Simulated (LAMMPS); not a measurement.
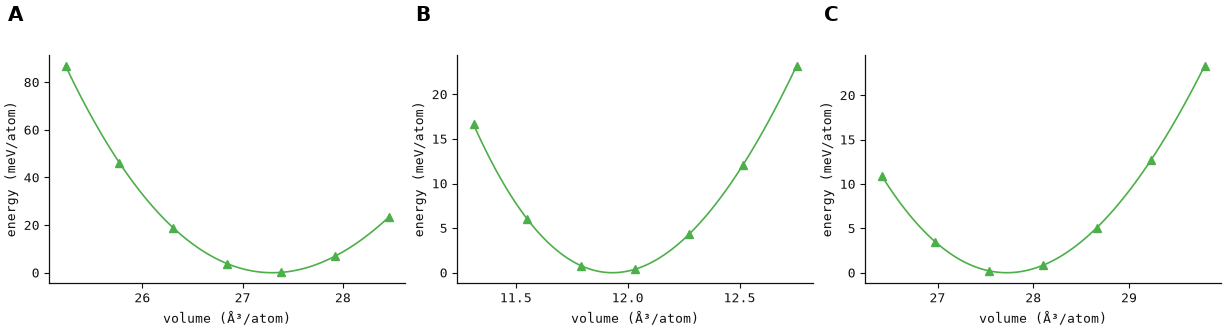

Each panel shows the energy against volume for one of these solids: AlFe₃, Fm-3m (No. 225); CdSe, P6_3mc (No. 186); SbP, P3m1 (No. 156).

Method: interatomic potential or force field; energies at scaled volumes of the given cell, shape and fractions fixed unless a setting frees them, counted from the fit's minimum, third-order Birch-Murnaghan fit (LAMMPS 22 Jul 2025 update 4).

Q: Match the panels to the solids.

A: A is SbP (energy from 0.13 meV/atom to 86.93 meV/atom, V0 27.3 Å³/atom, B0 160 GPa); B is AlFe₃ (energy from 0.39 meV/atom to 23.18 meV/atom, V0 11.93 Å³/atom, B0 149 GPa); C is CdSe (energy from 0.20 meV/atom to 23.33 meV/atom, V0 27.72 Å³/atom, B0 53.4 GPa).

For CdSe, limits of the calculation: shape and atomic fractions are frozen while scaling, which makes layered, chain and framework solids too stiff.

For SbP, limits of the calculation: UFF without charges types by coordination; the method fails on this cell; shape and atomic fractions are frozen while scaling, which makes layered, chain and framework solids too stiff.

Run times: 3 timed runs behind this took 0.09 to 0.18 s of wall time each, on one thread of Arm Neoverse N1 or Arm Neoverse V1. Launch command: `lmp -in in.lammps -log none -nocite`. The hosts were shared with other jobs, which can slow a run.
